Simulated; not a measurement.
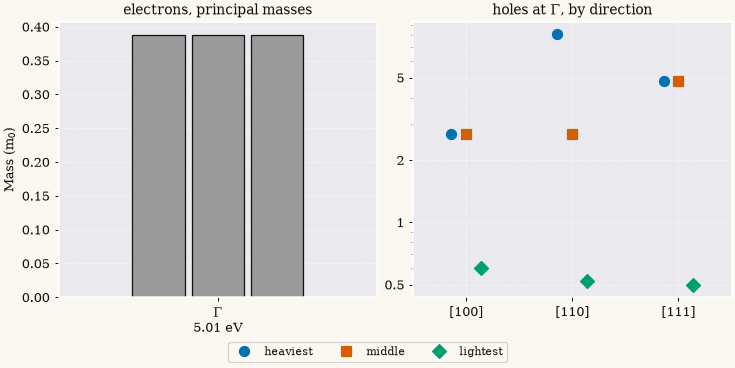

Effective masses at the band extrema of rocksalt NaCl, space group Fm-3m (No. 225), 2 atoms in the primitive cell, in a cell relaxed beforehand (cubic a = 5.602 Å), in units of the free-electron mass, from finite differences of the levels. Left, the three principal masses of each conduction valley, with its energy above the valence top; right, the masses of the bands that meet at the valence top.

Level of theory: PBEsol, all-electron LAPW, no spin polarisation, no spin-orbit coupling, 8×8×8 k mesh.

What are the masses of the lowest valley?

Answer. It lies at Γ, 5.01 eV above the valence top, and is isotropic with m* = 0.388.

How do the hole masses depend on direction?

Answer. Along [100] 2.68, 2.68 and 0.599; along [110] 8.1, 2.68 and 0.521; along [111] 4.84, 4.84 and 0.5.

LDA, GGA and most meta-GGA functionals understate gaps. Without spin-orbit coupling the bands that meet at the top aren't the heavy and light holes of experiment. An understated gap makes light masses too light.

The run behind this (2 atoms in its input) took 4.2 s of wall time on one thread of Arm Neoverse V1, with a peak memory of 0.23 GiB. Command: `dft run input.yaml --threads 1 --pin off --max-ram 3072MiB --backend cpu --events-out ev --progress --plain --runs-dir out`. The host was shared with other jobs. The program was a development build.
